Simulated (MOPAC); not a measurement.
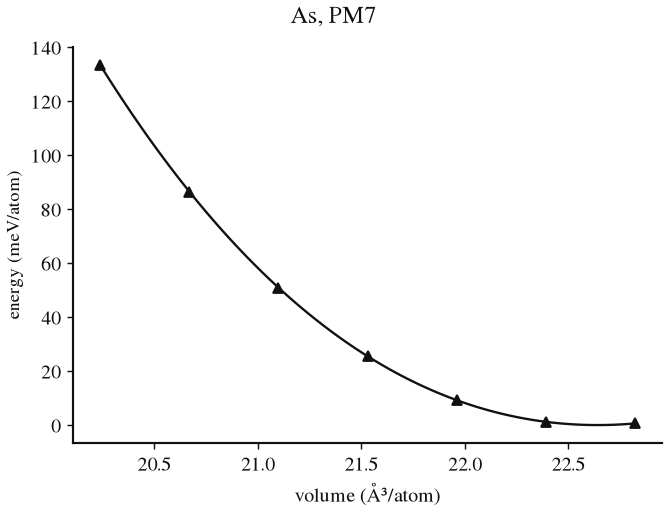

The picture above shows the energy against volume for As, space group R-3m (No. 166).

Structure:
```
CELL_PARAMETERS angstrom
1.88080 1.08588 3.51406
-1.88080 1.08588 3.51406
0.00000 -2.17176 3.51406
ATOMIC_POSITIONS crystal
As 0.22600 0.22600 0.22600
As 0.77400 0.77400 0.77400
```

Calculation (MOPAC 23.2.5): tight-binding or semiempirical theory, no spin polarisation; energies at scaled volumes of the given cell, shape and fractions fixed, counted from the fit's minimum, third-order Birch-Murnaghan fit. Level: PM7.

k mesh 1×1×1; occupations none; potentials the method's own minimal valence basis; program settings supercell 3,3,3.

Question: What equilibrium volume and bulk modulus follow from the curve?

Answer: A third-order Birch–Murnaghan fit gives V0 = 22.64 Å³/atom, B0 = 137 GPa and B′ = 4.4.

Note: gamma point supercell; shape and atomic fractions are frozen while scaling, which makes layered, chain and framework solids too stiff.

Run times: 8 timed runs behind this took 14 s to 1.7 min of wall time each (median 15 s), on one thread of AMD EPYC 9R45 (Zen 5). Launch command: `mopac As.mop`. The hosts were shared with other jobs, which can slow a run.
